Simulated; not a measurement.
# Optical spectrum of MgI2, level by level, part 2 of 2

Settings are changed, step by step, from a base run on MgI2. The cell comes from an older database entry, whose edges can differ from later determinations, mostly by under a per cent.

DFT, PBE, plane-wave PAW, default files, scalar-relativistic, independent-particle optical response without local fields.

So far. Step 4 (Hybrid HSE06): Against “base functional on a coarse mesh, 6×6×4”: ε∞ goes from 4.91 to 4.15 and the least direct gap goes from 3.64 to 4.66 eV, at 424 times that run's time. Step 5 (Functional LDA): ε∞ goes from 5.00 to 5.20, the least direct gap goes from 3.64 to 3.37 eV, the onset goes from 3.64 to 3.37 eV and the main peak goes from 7.08 to 6.99 eV, at about the same cost.

The database entry behind the starting cell has ideal inner coordinates that were not refined, so it need not match the best structure at ambient conditions.

In doubt: masses and optical values from hybrid runs of this build are listed as unsure, which bears on optical spectra.

## Step 6: Functional r2SCAN (continued)

Level of this step: DFT, r2SCAN, plane-wave PAW, default files, scalar-relativistic, independent-particle optical response without local fields.

The runs together, line E ∥ x or y. The Im ε, E ∥ x or y by photon energy; read off at these points:

```tsv
photon energy (eV)	base run	functional r2SCAN
3.0	0	0
4.0	0.929	0
5.0	8.34	1.37
5.2	8.56	2.69
5.6	8.81	6.95
6.0	8.26	7.42
7.0	9.68	8.45
7.5	7.80	9.37
8.0	6.80	8.05
9.0	2.63	4.40
10.0	2.26	2.55
11.0	1.47	1.93
12.0	1.01	1.31
13.0	0.747	0.928
14.0	0.545	0.704
15.0	0.593	0.544
16.0	0.419	0.536
17.0	0.328	0.396
18.0	0.326	0.331
19.0	0.237	0.297
20.0	0.193	0.222
```

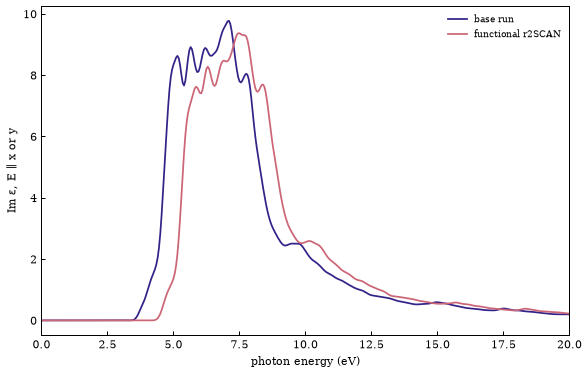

Im ε, E ∥ x or y, plotted against photon energy.

ε∞ goes from 5.00 to 4.44, the least direct gap goes from 3.64 to 4.46 eV, the onset goes from 3.64 to 4.46 eV and the main peak goes from 7.08 to 7.48 eV, at 1.7 times the base run's time.

## Step 7: Static response with local fields, r2SCAN

A static field by perturbation theory: the induced potential is included, and the Born charges come with it.

This step: DFT, r2SCAN, plane-wave PAW, default files, scalar-relativistic, static field response by perturbation theory with local fields.

The input, input.yaml:

```yaml
crystal:
  lattice:
    - [4.14, 0.0, 0.0]
    - [-2.07, 3.5853451717, 0.0]
    - [0.0, 0.0, 6.88]
  atoms:
    - { symbol: I, position: [0.6666666667, 0.3333333333, 0.75] }
    - { symbol: I, position: [0.3333333333, 0.6666666667, 0.25] }
    - { symbol: Mg, position: [0.0, 0.0, 0.0] }
kpoints:
  mp_grid: { grid: [6, 6, 4] }
scf:
  occupations: { method: fixed }
hamiltonian:
  xc: r2scan
  pseudopotentials: { kind: paw }
dielectric: {}
```

Command:

```sh
$ dft run input.yaml --threads 4 --pin off --max-ram 8192MiB --backend cpu --events-out ev --progress --plain --runs-dir out
```

Numbers of over 12 decimals in the logs are rounded to 6 here.

Output:

```text
[...]
Crystal: 3 atoms, lattice volume = 102.122 Å³
Basis set: ecut = 500 eV, 2575 PW (Γ), exchange–correlation on 128×128×216 points (64 copies of the dense FFT grid, shifted against one another)
Bands: 27, of which v1, the nominal top of the filled ones, is band 22 counted from 1 (21 counted from 0)
[...]
k-points: 47 of 144 (irreducible under 2 space group operations, time reversal used)
[...]
SCF 1 converged in 9 iterations: F = -16986.109816 eV  dr2 = 8.48e-12
[...]
DFPT response loops at Γ: preconditioner auto → Resta (q_TF=auto, 2.371 Å⁻¹)  ε∞=3.8 (no band partly filled); β = 1.00, the filter's whole step (`scf.mixing.beta` (0.50) is not read by the response loops at its default; to damp them type it under 1.00, their step now; it binds the ground state too); Broyden in place of MSR1
[...]
Bands: 23, of which v1, the nominal top of the filled ones, is band 22 counted from 1 (21 counted from 0)
k-points: 42 of 144 (irreducible under 4 space group operations)
[...]
SCF 1 converged in 3 iterations: F = -16986.096411 eV  dr2 = 1.94e-8
[...]
SCF converged after 9 iterations
Free energy (F): -16986.109816 eV
[...]
Fermi energy:    4.672878 eV
[...]
ε∞ (high-frequency dielectric tensor):
[...]
solved inside a basis spanned on kpoints, on 6×6×4 k-points, its susceptibility summed on 10×10×6: ε∞ is read to err by 1.3e-2, Z* by 2.3e-2 e (field_mesh: kpoints solves on kpoints); Z* is corrected for what the basis lacks
```

Elapsed: 85 s, on 4 threads of Arm Neoverse V1, shared host; peak memory 1.6 GiB; 5.5 min of CPU time.

Read-outs, printed or worked out from the files:

* electronic dielectric constant ε∞, mean over x, y and z (by symmetry where fewer were run): 4.066

ε∞ with local fields:

```
4.18 0.00 0.00
0.00 4.18 0.00
0.00 0.00 3.85
```

Diagonal elements. Born, by row:

```tsv
atom	Z*xx (e)	Z*yy (e)	Z*zz (e)
I1	-1.235	-1.235	-0.866
I2	-1.235	-1.235	-0.866
Mg3	2.47	2.47	1.731
```

The principal values of the ε∞ with local fields are 3.85, 4.18 and 4.18.

## Step 8: Cost and result

Missteps, static runs and runs along another axis are left out of this table.

Times are for 4 threads of Arm Neoverse V1, shared host. The series side by side:

```tsv
no.	run	electronic dielectric constant ε∞, mean over x, y and z (by symmetry where fewer were run)	least direct gap on the mesh (eV)	time	memory (GiB)
1	spectrum	4.999	3.642	39 s	1.3
2	base functional on a coarse mesh, 6×6×4 (k not converged)	4.906	3.641	2.3 s	0.42
3	hybrid HSE06 (k not converged)	4.146	4.662	16 min	1.9
4	functional LDA	5.196	3.366	39 s	1.3
5	functional r2SCAN	4.440	4.465	67 s	1.6
```

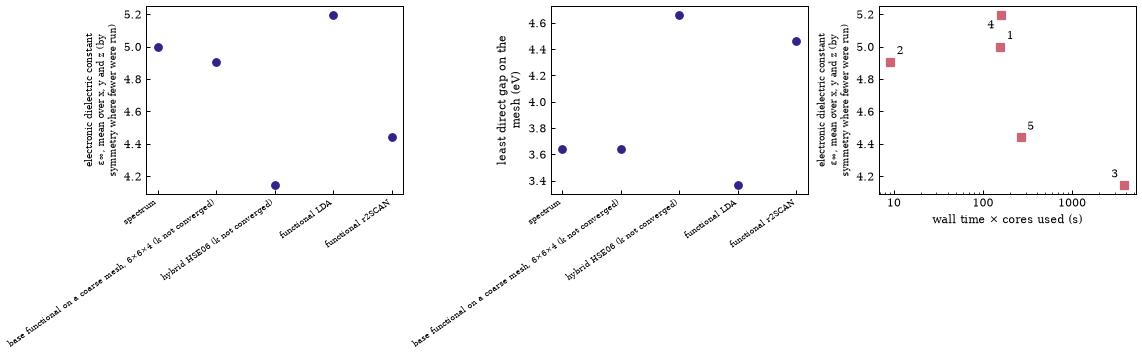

The series as plots; the last panel sets the first result against cost, with the runs numbered as in the table.

## Step 9: Results

| Item | Value |
| --- | --- |
| electronic dielectric constant ε∞, mean over x, y and z (by symmetry where fewer were run) (independent particles) | 5.00 |
| absorption onset, first axis (α over 10⁴ cm⁻¹, or the direct gap if that lies higher) | 3.64 eV |
| main peak of Im epsilon, first axis | 7.08 eV |
| centre of weight of the strongest loss peak in the window, first axis | 16.7 eV |
| photocurrent from vertical transitions in a film 500 nm thick on a perfect mirror (two passes), AM1.5G, no front reflection, all carriers collected | 0.216 mA/cm² |
| electronic dielectric constant ε∞, mean over x, y and z (by symmetry where fewer were run) (static response with local fields, r2SCAN) | 4.07 |

ε∞ moves most in “hybrid HSE06, against base functional on a coarse mesh, 6×6×4” (-16 %), “functional r2SCAN” (-11 %) and “functional LDA” (+4 %). Absorption passes 10⁴ cm⁻¹ from the direct gap on, 3.64 eV, in the ultraviolet, so the visible is passed. Across the runs of step 8 the electronic dielectric constant ε∞, mean over x, y and z (by symmetry where fewer were run) runs from 4.15 (hybrid HSE06 (k not converged)) to 5.20 (functional LDA), while the wall time spans a factor of 424. In the base spectrum excitons and phonon-assisted transitions are missing, and so are local fields; PBE gaps are as a rule too small, which pulls the onset down and ε∞ up. In the base run ε includes the program's bounded estimate of what the bands above those summed add. Spin-orbit coupling is left out although heavy atoms are present.

[Logs are printed without paths, hosts, clocks, repeated set-up lines and the standing remarks that a program may print on its own settings, such as how far it seeks lower states.]

[Hosts, paths, dates, database ids (printed as entryN), source tags and the programs' standing remarks are cut or masked in the printed files.]
